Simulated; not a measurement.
# Charge state +1 of H_I in NaI (Fm-3m), part 2 of 2

Wanted: the geometry of H_I at charge +1 in NaI (Fm-3m), and the states that it brings. We take a cell of 54 host atoms with 1 I taken out and 1 H put in.

Plane-wave PAW DFT, PBEsol; relaxation and single points of a defect supercell at fixed charge in a uniform background.

So far: The structure; Relaxing the atoms, PBEsol.

## Step 3: Single point

Level of this step: plane-wave PAW DFT, PBEsol; single point of a charged defect supercell on the structure relaxed with PBEsol; PAW set soft_1.

Defect states can disperse in a cell of this size, so the energy is taken again at a 2×2×2 shifted mesh, on the relaxed structure. This run also reports how far each state near the gap is spread, and the spin density at the nuclei.

The sampling is now a 2×2×2 shifted mesh.

qp1_M1.point/input.yaml reads:

```yaml
crystal:
  checkpoint: "../qp1_M1.relax.run"
  host: checkpoint
total_charge: 1
basis:
  ecutwfc: 420
  xc_grid: 2
hamiltonian:
  xc: pbesol
  pseudopotentials: { kind: paw, paw: { folder: soft_1 }, xc_functional: pbe }
kpoints:
  mp_grid: { grid: [2, 2, 2], shift: [0.5, 0.5, 0.5] }
magnetization:
  spin_polarized: true
  initial_magnetization: 1
  spin_locking: { lock_magnetization: hard }
scf:
  occupations: { method: fermi_dirac, width: 0.01 }
  max_iter: 100
output:
  forces: true
  eigenvalues: true
  charged_corrections:
    epsilon: 3.48
    static_epsilon: 7.34
    defect_position: [0.5, 0.5, 0.5]
  eigenstates: { localisation: true }
  populations: true
  efg: {}
checkpoint:
  read: "../qp1_M1.relax.run"
  write: "../qp1_M1.point.run"
  compress: false
  write_wavefunctions: false
  write_every: 100000
```

Launch:

```
$ dft run input.yaml --threads 4 --pin off --max-ram 15073MiB --backend cpu --events-out ev --progress --plain --runs-dir out
```

Numbers of over 12 decimals in the logs are rounded to 6 here.

Output:

```text
[...]
crystal.checkpoint: the structure is that of <dir>, a `relax` run, at its step 5: its result, under pbesol at a charge of 1 e; 54 atoms read, 0 with a starting moment; crystal.structure_sha256 for this input is
I: output.efg is read without spin–orbit coupling, which moves field gradients at and beside such atoms by some per cent and up to a factor of two; PAW files take it under magnetization.noncollinear and magnetization.spin_orbit
[...]
Crystal: 54 atoms, lattice volume = 1771.634 Å³
Basis set: ecut = 420 eV, 34621 PW (Γ), exchange–correlation on 192×192×192 points (8 copies of the dense FFT grid, shifted against one another)
Bands: 412, of which v1, the nominal top of the filled ones, is band 343 counted from 1 (342 counted from 0)
Symmetry: 1 space group operations
[...]
k-points: 4 of 8 (time reversal used)
[...]
Starting moments: Σ|m| = 1 μB on 54 of 54 sites; this step starts from the density that it was given
[...]
SCF iter   9: F=-233175.090540 eV  HF=-233175.090540 eV  |F-HF|=1.75e-10  |Δ(HF+E_count)|=  2.33e-10  Δρ=6.06e-8 (↑5.89e-8 ↓6.06e-8)  dr2=3.63e-10  dr2_m=7.76e-13  M=1.000 μB ∫|m|=1.034 μB  ethr=1.00e-12  ⟨swp⟩=1.0  Hψ=7362  notcnv=0
SCF 1 converged in 9 iterations: F = -233175.090540 eV  dr2 = 3.63e-10
[...]
SCF converged after 9 iterations
Stability checked in part: among states of this total moment the steps that led to this state did not find it unstable. No probe was made; neither looks for a lower state of another moment (fixed_total_moment; see scf.lower_state_search)
an eigenvalue changed by more than its tolerance at an iteration that met the thresholds in force, so the SCF went on 2 times: the last check was not made
the last check of whether an eigenvalue changes by more than its tolerance under the output density was not made (no_room)
Magnetization: 1.0000 μB (343.0000 up, 342.0000 down)
Absolute magnetization: 1.0323 μB (∫|ρ↑−ρ↓|, with the PAW one-centre terms)
[...]
Per-site moments (μB) at R_I (Å): [(-4.103897510496215e-6, 1.289280), (0.000160775, 1.317884), (0.000110139, 1.317992), [... 51 left out ...]
Free energy (F): -233175.090540 eV
[...]
Internal energy: -233175.090540 eV  (E = F + TS)
E sigma→0 (E₀):  -233175.090540 eV
Fermi energy:    3.967130 (↑ 4.977552, ↓ 3.963827) eV
[...]
--- Forces (eV/Å), atoms counted from 1 ---
  atom   1  Na    -0.00018002    -0.00002406     0.00000146
  atom   2  I      0.00047125     0.00069854     0.00093872
  [... 7 atoms left out ...]
  atom  10  I      0.00182535    -0.00318606    -0.00485744
  [... 15 atoms left out ...]
  atom  26  I     -0.00772214    -0.00508049     0.00139790
  [... 1 atom left out ...]
  atom  28  H     -0.00058301     0.00125294    -0.00061058
  atom  29  Na    -0.00038150     0.00008648     0.00425276
  [... 3 atoms left out ...]
  atom  33  Na    -0.00113645     0.00184962    -0.00155098
  atom  34  I      0.00825265     0.00072049     0.00658627
  atom  35  Na    -0.00313913     0.00070943    -0.00122371
  [... 9 atoms left out ...]
  atom  45  Na     0.00201719     0.00116756    -0.00099112
  [... 1 atom left out ...]
  atom  47  Na     0.00021694    -0.00404314     0.00117948
  [... 3 atoms left out ...]
  atom  51  Na     0.00111293     0.00102899    -0.00117893
  [... 3 atoms left out ...]
  max |Σ_I F_I| component: 5.59e-7 eV/Å
--- PAW observables at the nuclei: V_zz in 10²¹ V/m², potentials from the cell's mean, atoms counted from 1 ---
  [... 18 lines on atoms farther from the defect left out ...]
  atom  10  I  V_zz =    +2.713345   η = 0.9969   by run symmetry: allowed
            electrostatic potential = -8885.482973 V   contact ρ = 1713235.487164 e/Å³   contact ρ_s (e/Å³): all electrons -0.006513, valence -0.006604
  [... 30 lines on atoms farther from the defect left out ...]
  atom  26  I  V_zz =    -2.721115   η = 0.9890   by run symmetry: allowed
[...]
atom  28  H  V_zz =    +0.000646   η = 0.7832   by run symmetry: allowed
[...]
atom  29  Na V_zz =    +0.385847   η = 0.0128   by run symmetry: allowed
[...]
atom  33  Na V_zz =    +0.389867   η = 0.0026   by run symmetry: allowed
[...]
atom  34  I  V_zz =    -2.716277   η = 0.9907   by run symmetry: allowed
[...]
atom  35  Na V_zz =    +0.388234   η = 0.0147   by run symmetry: allowed
[...]
atom  45  Na V_zz =    +0.388529   η = 0.0157   by run symmetry: allowed
[...]
atom  47  Na V_zz =    +0.386061   η = 0.0180   by run symmetry: allowed
[...]
atom  51  Na V_zz =    +0.390966   η = 0.0130   by run symmetry: allowed
[...]
--- Charged-cell corrections in eV (Makov–Payne, q = +1.000 e, ε = 3.480 of the electrons, 7.340 with the ions) ---
[...]
E_corr1          = +0.493845  (monopole, q²α_M/2εL)
  F Makov-Payne    = n/a  (the rows are of the electrons' constant alone; dft place-levels tells what screens the charge)
[...]
--- Band table (eV; the first three rows and the last of 8) ---
[...]
[... further k-points left out ...]
--- Löwdin populations: 54 sites ---
  site symbol       q [e]    m [muB]
     0     Na      8.3895     0.0000
     1      I     17.5605     0.0002
  [... 7 atoms left out ...]
     9      I     17.5612     0.0040
  [... 15 atoms left out ...]
    25      I     17.5612     0.0041
  [... 1 atom left out ...]
    27      H      0.9811     0.9438
    28     Na      8.3783     0.0010
  [... 3 atoms left out ...]
    32     Na      8.3779     0.0010
    33      I     17.5612     0.0040
    34     Na      8.3781     0.0010
  [... 9 atoms left out ...]
    44     Na      8.3783     0.0010
  [... 1 atom left out ...]
    46     Na      8.3785     0.0010
  [... 3 atoms left out ...]
    50     Na      8.3781     0.0010
  [... 3 atoms left out ...]
  spilling = 0.001619 (of n_electrons = 685.000000)
```

The job ended after 9.7 min (4 threads of Arm Neoverse V1, shared host; peak memory 12 GiB).

Reading the cycles: dr2 is the Hartree energy of the density residual (eV), the measure of convergence; HF is the Harris–Foulkes estimate of the energy, which meets the free energy F at convergence.

Under PBEsol at a 2×2×2 shifted mesh the largest force component on this structure is 0.01 eV/Å.

States next to the filling edge at the first k-point, on the run's own zero (eigenstates.tsv). The participation number counts the atoms that a state is spread over, of 54; bands count from 0.

| spin | band | energy (eV) | occupation | participation | largest share on | share |
| --- | --- | --- | --- | --- | --- | --- |
| down | 336 | 2.834 | 1.00 | 24.0 | I8 | 0.07 |
| down | 337 | 2.841 | 1.00 | 24.8 | I14 | 0.06 |
| down | 338 | 2.895 | 1.00 | 30.6 | I54 | 0.04 |
| down | 339 | 2.896 | 1.00 | 30.6 | I54 | 0.04 |
| down | 340 | 3.030 | 1.00 | 26.4 | I8 | 0.06 |
| down | 341 | 3.031 | 1.00 | 26.3 | I52 | 0.05 |
| down | 342 | 4.890 | 0.00 | 1.8 | H28 | 0.75 |
| down | 343 | 7.022 | 0.00 | 51.0 | H28 | 0.04 |
| down | 344 | 7.813 | 0.00 | 41.1 | H28 | 0.06 |
| down | 345 | 8.037 | 0.00 | 38.1 | Na33 | 0.06 |
| down | 346 | 8.037 | 0.00 | 38.1 | Na45 | 0.05 |
| up | 337 | 2.834 | 1.00 | 20.7 | I2 | 0.09 |
| up | 338 | 2.840 | 1.00 | 24.7 | I18 | 0.06 |
| up | 339 | 2.894 | 1.00 | 30.6 | I54 | 0.04 |
| up | 340 | 2.895 | 1.00 | 30.6 | I54 | 0.04 |
| up | 341 | 3.030 | 1.00 | 26.3 | I8 | 0.06 |
| up | 342 | 3.030 | 1.00 | 26.3 | I52 | 0.06 |
| up | 343 | 6.918 | 0.00 | 51.8 | H28 | 0.03 |
| up | 344 | 7.743 | 0.00 | 31.2 | H28 | 0.10 |
| up | 345 | 7.970 | 0.00 | 22.9 | H28 | 0.12 |
| up | 346 | 7.972 | 0.00 | 22.8 | H28 | 0.12 |
| up | 347 | 8.001 | 0.00 | 38.8 | Na27 | 0.05 |

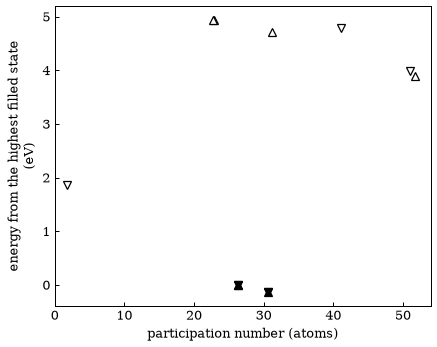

States next to the filling edge at the first k-point: energy against spread. Filled marks are occupied, open marks empty; triangles up and down are the spins.

Under PBEsol at the first k-point of a 2×2×2 shifted mesh, the highest filled state is spin down, spread over 26 of 54 atoms, and the lowest empty one, 1.86 eV above it, is spin down, spread over 2 of 54 atoms.

Löwdin populations of the atoms near the centre, and their excess over far atoms of the same element, which can also hold differences between inequivalent host sites (the log counts sites from 0):

```csv
atom,distance from the centre (Å),electrons,excess
H28,0.03,0.981,-
Na33,3.45,8.378,-0.005
Na35,3.45,8.378,-0.005
Na29,3.45,8.378,-0.005
Na45,3.46,8.378,-0.005
Na51,3.46,8.378,-0.005
Na47,3.46,8.378,-0.004
I26,4.44,17.561,0.001
```

The largest moments in the atoms' spheres: H28 0.89, I40 0.00, I24 0.00, I22 0.00, I30 0.00, I46 0.00 μB.

Contact couplings A = (2/3) μ0 ge μB gN μN ρs / (2S h), for each element's most abundant magnetic isotope:

| atom | isotope | distance from the centre (Å) | contact spin density (e/Å³) | A (MHz) |
| --- | --- | --- | --- | --- |
| H28 | 1H | 0.03 | 2.05 | 1359.5 |
| Na47 | 23Na | 3.46 | -0.00972 | -1.7 |
| Na29 | 23Na | 3.45 | -0.00952 | -1.7 |
| Na45 | 23Na | 3.46 | -0.00951 | -1.7 |
| Na35 | 23Na | 3.45 | -0.00913 | -1.6 |
| Na51 | 23Na | 3.46 | -0.00909 | -1.6 |
| Na33 | 23Na | 3.45 | -0.00891 | -1.6 |
| I16 | 127I | 4.45 | -0.00664 | -0.9 |
| I44 | 127I | 4.46 | -0.00662 | -0.9 |
| I24 | 127I | 4.46 | -0.00654 | -0.9 |

From the caveats of place-levels on the PBEsol run of this state at a 2×2×2 shifted mesh, each cut to its opening words:

- charge +1 (1 μB): its alignment with the host at atomic sites is doubtful: the cell is too small to show whether the defect's potential has decayed: take a larger one

## Step 4: Summary of results

| Item | Value |
| --- | --- |
| charge | +1 |
| total moment | 1.00 μB, locked in the input |
| energy gained in the first finished relaxation of this state as set up | 0.38 eV, from the randomly displaced start |
| largest displacement from the ideal sites | 0.25 Å |
| neighbours of H28 | Na 3.43, Na 3.44, Na 3.44, Na 3.47, Na 3.47, Na 3.48 Å |
| correction by place-levels, image charge and alignment (PBEsol) | 0.00 eV |
| move of H28 off its site | 0.03 Å |
| highest filled state at the first k-point | spin down, spread over 26 of 54 atoms |
| lowest empty state at the first k-point | 1.86 eV above it, spin down, spread over 2 of 54 atoms |
| largest moment in an atom's sphere | 0.89 μB on H28 |
| largest contact hyperfine coupling | 1359 MHz (1H, H28) |

**Reading.** At charge +1 the cell relaxes by 0.38 eV from its start (a figure that depends in part on that start) in its first finished relaxation; after the last one (PBEsol) atoms stand up to 0.25 Å from the ideal sites; at the first k-point the highest filled state is spread over 26 of 54 atoms and the lowest empty one lies 1.86 eV above it. place-levels (PBEsol) holds charge +1 at 1 μB, and puts (+1/0) at 0.31 eV above the valence top, with a gap of 3.59 eV. The energy fell by 0.383 eV from the randomly displaced start; against the sites as typed, Na51 ends farthest off, by 0.25 Å, once the mean shift is taken out. Against a neutral run at the same places, place-levels reads the difference in charge as narrow (0.00 Å where it is widest against the cell, wide from 1.92 Å); the carrier so read can be that of either run. Limits: PBEsol makes the gap too small and tends to spread out bound carriers; spin–orbit coupling, which can matter with heavy atoms, is left out.

[Logs are printed without paths, hosts, clocks, repeated set-up lines and the standing remarks that a program may print on its own settings, such as how far it seeks lower states.]

[Hosts, paths, dates, database ids (printed as entryN), source tags and the programs' standing remarks are cut or masked in the printed files.]

[A defect's name tells the site on which it was built; relaxed atoms can leave that site.]

[For some hosts the program warned that the k-mesh of the response run may be too coarse for force constants and the static dielectric constant; such warnings are not shown here.]
